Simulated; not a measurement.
# CH₃Cl₃NNb: one molecule under many settings, part 2 of 2

Gaussian basis; the settings change from run to run. Earlier steps stand in the parts before.

## (8) revPBE/def2-SVP

Options: charge +1, multiplicity 2, restricted open-shell orbitals, atoms shaken by 0.03 Å, high accuracy.

Input file in.yaml:

```yaml
crystal:
  periodic: [false, false, false]
  atoms:
    - {symbol: C, position_ang: [0.262370, -1.328927, 0.918422]}
    - {symbol: N, position_ang: [0.051191, -0.241028, 0.144349]}
    - {symbol: Nb, position_ang: [-0.192072, 1.144810, -0.858407]}
    - {symbol: Cl, position_ang: [-1.921452, 0.677543, -2.286002]}
    - {symbol: Cl, position_ang: [1.745018, 1.551237, -1.988455]}
    - {symbol: Cl, position_ang: [-0.753846, 2.913048, 0.480117]}
    - {symbol: H, position_ang: [-0.641633, -1.574882, 1.568957]}
    - {symbol: H, position_ang: [0.493243, -2.216309, 0.357395]}
    - {symbol: H, position_ang: [1.091728, -1.141413, 1.664704]}
basis:
  gaussian: {orbitals: def2-SVP}
total_charge: 1
magnetization: {spin_polarized: false, initial_magnetization: 1}
hamiltonian: {xc: {name: revPBE}}
accuracy: high
output: {forces: true}
```

The run is started by

```
> dft run in.yaml --threads 4 --pin off --events-out ev --progress --plain --max-ram 11315MiB
```

Standard output:

```text
Functional definition: revPBE
  name "revPBE"
  cite "Zhang & Yang, Phys. Rev. Lett. 80, 890 (1998) doi:10.1103/PhysRevLett.80.890"
  cite "Perdew, Burke & Ernzerhof, Phys. Rev. Lett. 77, 3865 (1996) doi:10.1103/PhysRevLett.77.3865"
  parameter kappa = 1.245
  parameter beta = 0.06672455060314922
  exchange = pbe_x(kappa = kappa, mu = beta*pi^2/3)
  correlation = pbe_c(beta = beta)
2808 factors; integrals over basis functions are off by at most 1.6e-8 eV
mean field evaluation 1: about -41646.0678 eV, gradient 9.9e1 eV
mean field evaluation 2: about -41646.0591 eV, gradient 9.9e1 eV
mean field evaluation 4: about -41643.8850 eV, gradient 9.4e1 eV
mean field evaluation 8: about -41670.4055 eV, gradient 1.5e1 eV
mean field evaluation 16: about -41671.4268 eV, gradient 2.8e-1 eV
mean field evaluation 32: about -41671.4381 eV, gradient 1.5e-8 eV
mean field evaluation 64: about -41671.2597 eV, gradient 4.3e0 eV
mean field evaluation 96: about -41671.4131 eV, gradient 4.9e-1 eV
mean field evaluation 128: about -41668.4560 eV, gradient 1.8e1 eV
mean field -41671.43806693 eV, -1531.3971030444 hartree, gradient 1.5e-8 eV, S^2 0.750000; 10 other end points of the search recorded, 0 dependent functions left out
the calculation of the forces begins
reference -41671.43807525 eV, -1531.3971033503 hartree; 40, 39 occupied and 88, 89 virtual orbitals, 2808 factors
Total energy: -41671.43807525 eV, -1531.3971033503 hartree
Atom 0 at     0.262370    -1.328927     0.918422 Å, force     0.428102    -0.620990     1.897930 eV/Å
Atom 1 at     0.051191    -0.241028     0.144349 Å, force     0.204099    -2.321576     1.675498 eV/Å
Atom 2 at    -0.192072     1.144810    -0.858407 Å, force    -0.846232     4.298884    -3.005545 eV/Å
Atom 3 at    -1.921452     0.677543    -2.286002 Å, force     0.055109    -0.113260     0.197012 eV/Å
Atom 4 at     1.745018     1.551237    -1.988455 Å, force     0.096149    -0.138869     0.112799 eV/Å
Atom 5 at    -0.753846     2.913048     0.480117 Å, force     0.021700    -0.239264     0.003644 eV/Å
Atom 6 at    -0.641633    -1.574882     1.568957 Å, force     0.217200     0.247003    -0.120033 eV/Å
Atom 7 at     0.493243    -2.216309     0.357395 Å, force     0.151920    -1.140715    -0.783386 eV/Å
Atom 8 at     1.091728    -1.141413     1.664704 Å, force    -0.328047     0.028787     0.022081 eV/Å
Dipole moment:     0.228036    -0.933898     0.598805 e Å
```

It took 41 s on 4 threads of Arm Neoverse V2, shared host; peak memory 0.61 GiB.

Largest force 5.313 eV/Å.

## (9) BHLYP/def2-mTZVPP

This run has multiplicity 3, coordinates scaled by 0.92, relativity set to scalar.

Input file in.yaml:

```yaml
crystal:
  periodic: [false, false, false]
  atoms:
    - {symbol: C, position_ang: [0.225244, -1.213594, 0.873291]}
    - {symbol: N, position_ang: [0.040009, -0.168077, 0.115688]}
    - {symbol: Nb, position_ang: [-0.188452, 1.102929, -0.803793]}
    - {symbol: Cl, position_ang: [-1.789114, 0.618573, -2.084734]}
    - {symbol: Cl, position_ang: [1.617685, 1.406470, -1.844709]}
    - {symbol: Cl, position_ang: [-0.648513, 2.692884, 0.499245]}
    - {symbol: H, position_ang: [-0.601166, -1.403005, 1.415781]}
    - {symbol: H, position_ang: [0.431578, -2.021716, 0.309828]}
    - {symbol: H, position_ang: [0.994150, -1.056967, 1.503671]}
basis:
  gaussian: {orbitals: def2-mTZVPP}
magnetization: {spin_polarized: true, initial_magnetization: 2}
hamiltonian: {xc: {name: BHLYP}, pseudopotentials: {relativity: scalar}}
```

Launched as before.

Standard output:

```text
Functional definition: BHLYP
  name "BHLYP"
  cite "Becke, J. Chem. Phys. 98, 1372 (1993) doi:10.1063/1.464304"
  cite "Becke, Phys. Rev. A 38, 3098 (1988) doi:10.1103/PhysRevA.38.3098"
  cite "Lee, Yang & Parr, Phys. Rev. B 37, 785 (1988) doi:10.1103/PhysRevB.37.785"
  parameter a = 0.5
  exchange = (1 - a)*b88_x + a*exact_x
  correlation = lyp_c
1632 factors; integrals over basis functions are off by at most 1.2e-3 eV
mean field evaluation 1: about -41784.1981 eV, gradient 4.5e1 eV
mean field evaluation 2: about -41768.8044 eV, gradient 7.4e1 eV
mean field evaluation 4: about -41792.7640 eV, gradient 5.2e0 eV
mean field evaluation 8: about -41793.0328 eV, gradient 4.2e-1 eV
mean field evaluation 16: about -41793.0389 eV, gradient 2.0e-2 eV
mean field evaluation 32: about -41793.0700 eV, gradient 1.3e-4 eV
mean field evaluation 64: about -41793.0709 eV, gradient 1.7e-5 eV
mean field evaluation 96: about -41793.0460 eV, gradient 9.5e-2 eV
mean field -41793.07091154 eV, -1535.8670276383 hartree, gradient 2.4e-6 eV, S^2 2.009739; 12 other end points of the search recorded, 0 dependent functions left out
reference -41793.07112446 eV, -1535.8670354628 hartree; 41, 39 occupied and 131, 133 virtual orbitals, 1632 factors
Total energy: -41793.07112446 eV, -1535.8670354628 hartree
Relativity: scalar
```

Run time: 66 s. Hardware: 4 threads of Arm Neoverse V2, shared host; peak memory 0.86 GiB.

⟨S²⟩ 2.010.

## (10) All runs side by side

| level | charge | multiplicity | geometry | functions | energy (eV) | time |
| --- | --- | --- | --- | --- | --- | --- |
| wB97/def2-mTZVP | 0 | 3 | relaxed, point charge | 146 | -41697.327 | 49 s |
| CAM-B3LYP/cc-pVTZ-DK | 0 | 3 | shaken | 281 | -144202.527 | 1.7 min |
| wB97X-V/def2-TZVP | 0 | 1 | relaxed | 231 | -41695.585 | 15 s |
| SVWN5/def2-mTZVP | 0 | 1 | scaled | 146 | -41546.773 | 1.9 s |
| BHLYP/STO-3G | 0 | 1 | shaken, point charge | 67 | -140878.095 | 2.7 s |
| B3LYP5/def2-TZVPP | 0 | 1 | shaken | 286 | -41687.301 | 9.5 s |
| revPBE/def2-SVP | 1 | 2 | shaken | 128 | -41671.438 | 41 s |
| BHLYP/def2-mTZVPP | 0 | 3 | scaled | 172 | -41793.071 | 66 s |

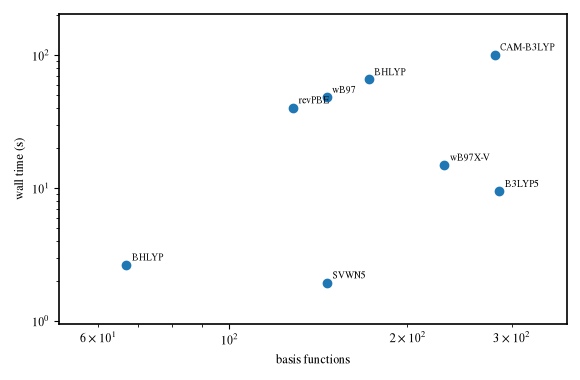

Wall time against the number of basis functions (shared host).

## (11) Summary of results

This closing draws on all 2 parts.

| quantity | value |
| --- | --- |
| runs | 8 |
| quickest | SVWN5/def2-mTZVP, 1.9 s |
| slowest | CAM-B3LYP/cc-pVTZ-DK, 1.7 min |

In words: The runs differ in state or geometry as well as level, so their energies can't be set against each other. Run time spans a factor of 52, from SVWN5/def2-mTZVP to CAM-B3LYP/cc-pVTZ-DK. The jobs differ in tasks and options as well as level. At the PBE0-D4/def2-TZVP geometry and in the same state, the sound runs without point charges leave forces up to 0.92 eV/Å (wB97X-V/def2-TZVP), against 32.3 eV/Å where the atoms were moved.
